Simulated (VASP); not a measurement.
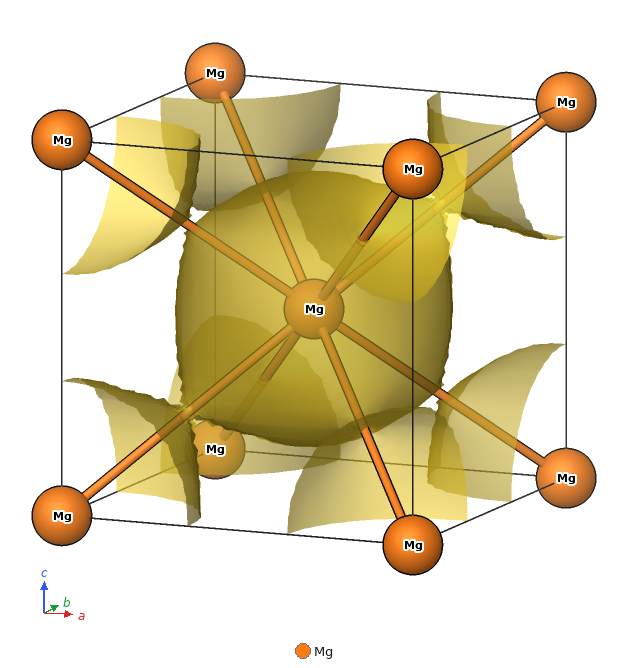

*Mg. Isosurface of the ELF at 0.55 (yellow), seen slightly off an axis. Only the valence region is drawn (cores and ρ < 0.01 e/Å³ removed). Sticks mark near contacts.*

Space group Im-3m; computed pressure about 46 GPa in this cell.

Theory: VASP Kohn-Sham DFT of a periodic cell, LDA, VASP PAW LDA potentials, recommended in VASP 6.6.1.

In a PAW calculation such maps are meaningful between the atoms, not at the nuclei.

**Where are the electrons localised?**

The surface consists of one network that runs through the whole crystal, counted in one cell of 2 atoms. Regions shared between cells count once. There are no localised bonds or lone pairs at this value. Profiles from the grid: Mg–Mg (2.60 Å): the ELF reaches about 0.55 near the midpoint.

Time and hardware: the LDA single point behind this needed 6 s (wall time) on one MPI rank of Intel Xeon Platinum 8488C (Sapphire Rapids). Command: `mpirun -np 1 vasp_std > vasp.out`. The host was shared, so the time is rough.
